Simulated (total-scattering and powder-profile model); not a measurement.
# HgS: G(r) from the crystal structure

HgS (space group Fm3̄m, No. 225); a = 5.582 Å (computed by DFT). G(r) = 4πr(ρ(r) − ρ₀) was simulated for X-rays from the atoms' positions and thermal motion, cut at Q = 22 Å⁻¹ as a measurement would be.

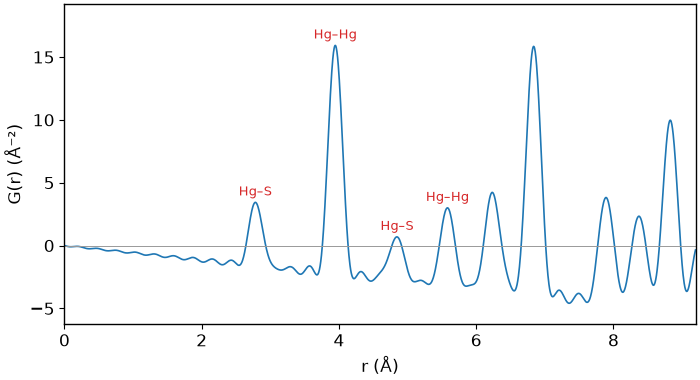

The first peak, at 2.78 Å, comes from Hg–S pairs: in the structure Hg has six S neighbours at 2.79 Å. Next come Hg–Hg pairs at 3.95 Å and S–S pairs at 3.95 Å. Below the first distance there are no pairs, so G(r) falls along −4πρ₀r, here with ρ₀ = 0.046 atoms/Å³; the ripples on that line and between the peaks come from the cut at Q = 22 Å⁻¹. With X-rays a pair counts by the product of its electrons: Hg–Hg weighs 25 times as much as S–S.
